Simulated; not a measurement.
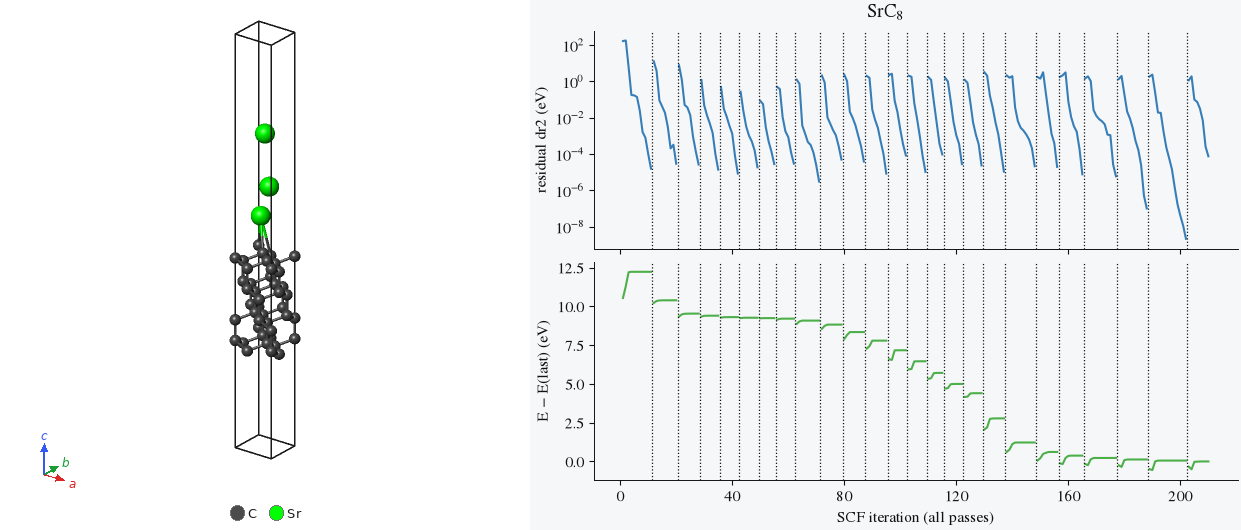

Beside the plot: the structure.

Figure. SCF iterations of a calculation: density residual dr2, Harris–Foulkes energy less its last value. SrC₈ (interface cell, 27 atoms in the cell); DFT PBEsol, scalar-relativistic, plane waves, PAW; cutoff 420 eV, 9×9×1 k-mesh, Gaussian smearing of 0.1 eV. Each stretch between dotted lines is the SCF of one geometry step of a relaxation. The starting density is a sum of atomic densities corrected by a trained network.

It was still iterating, at step 210, when the time limit ended it. There are 25 passes, of 6 to 14 iterations. In pass 25, the residual is still falling at the last step (down to 8 × 10⁻⁵). The residual starts near 200 and ends near 8 × 10⁻⁵ eV.

Cost: the PBEsol relaxation behind this was stopped at its time limit after 32 min of wall time on 4 threads of Intel Xeon Platinum 8259CL (Skylake/Cascade Lake). Shared host; development build.
